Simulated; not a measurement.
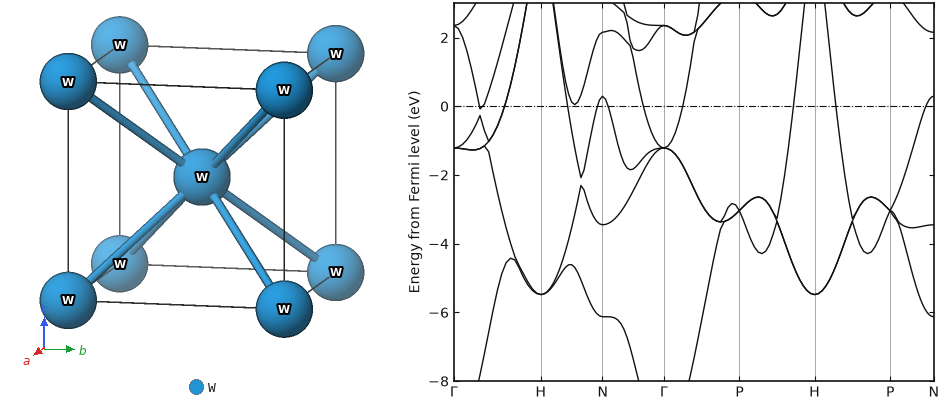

Write a caption that states what the plot shows.

Band structure of W, space group Im-3m, 1 atom in the cell, a database entry, rescaled, beside the structure. Method: DFT with r2SCAN, PAW plane waves, no spin polarisation, 14×14×14 k mesh, 500 eV cutoff, Fermi-Dirac smearing of 0.1 eV. Energies are counted from the Fermi level. The path runs straight from each named point to the next.

A metal: bands cross the Fermi level along this path. Bands cross the Fermi level on every line of the path. At N the nearest levels lie 3.45 eV below and 0.29 eV above the Fermi level.

The cell is at −18 GPa in this functional. Spin-orbit coupling is left out, which matters for W.

Run time: the run behind this took 15 s of wall time on one thread of Arm Neoverse V1, with a peak memory of 0.35 GiB. The host was shared, so the time is rough. The program was a development build.
